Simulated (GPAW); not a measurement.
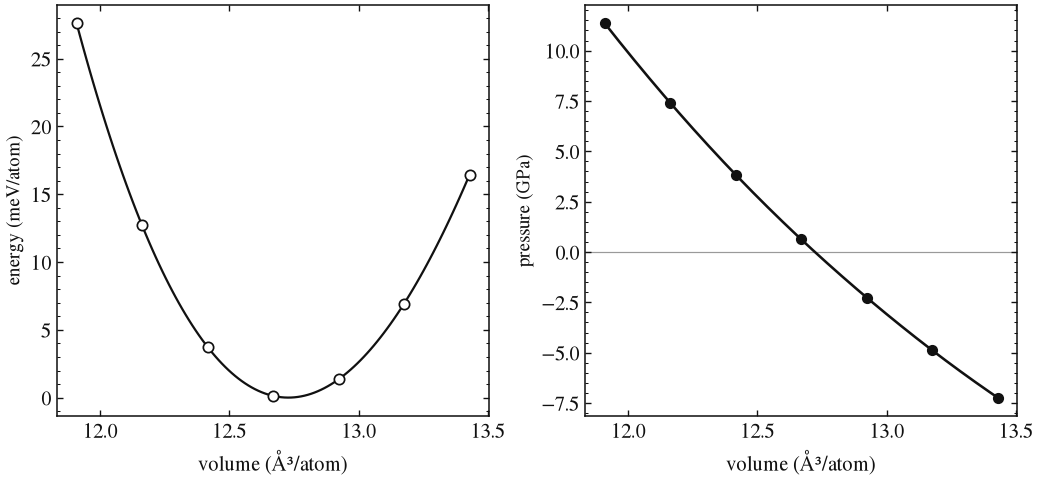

Plotted: energy and pressure against volume for Hf₂H₂Pd, space group I4/mmm (No. 139).

Starting cell:
```yaml
crystal:
  lattice:
    - [-1.62045, 1.62045, 6.03092]
    - [1.62045, -1.62045, 6.03092]
    - [1.62045, 1.62045, -6.03092]
  atoms:
    - { symbol: Hf, position: [0.35863, 0.35863, 0.00000] }
    - { symbol: Hf, position: [0.64136, 0.64136, 0.00000] }
    - { symbol: Pd, position: [0.00000, 0.00000, 0.00000] }
    - { symbol: H, position: [0.25000, 0.75000, 0.50000] }
    - { symbol: H, position: [0.75000, 0.25000, 0.50000] }
```

Method: PAW DFT in plane waves, on a grid or in atomic orbitals, no spin polarisation; energies at scaled volumes of the given cell, shape and fractions fixed, counted from the fit's minimum, third-order Birch-Murnaghan fit (GPAW 26.7.0). Level: PBE.

- k mesh: 11×11×11
- occupations: Fermi–Dirac
- smearing width: 0.05 eV
- potentials: GPAW PAW data sets (gpaw data 1.2.1)
- wave cutoff: 600 eV
- program settings: basis pw

### How stiff is the solid, and where is its volume at rest?

A third-order Birch–Murnaghan fit gives V0 = 12.73 Å³/atom, B0 = 150 GPa and B′ = 4.2.

### Read off the course of the pressure.

It falls from 11.36 GPa at volume 11.91 Å³/atom to −7.23 GPa at 13.43 Å³/atom, and changes sign near 12.72 Å³/atom.

Caveats: shape and atomic fractions are frozen while scaling, which makes layered, chain and framework solids too stiff.

The PBE equation of state behind this (5 atoms in its input) took 45 min of wall time on one thread of AMD EPYC 7R13 (Zen 3). The host was shared with other jobs, which can slow a run.
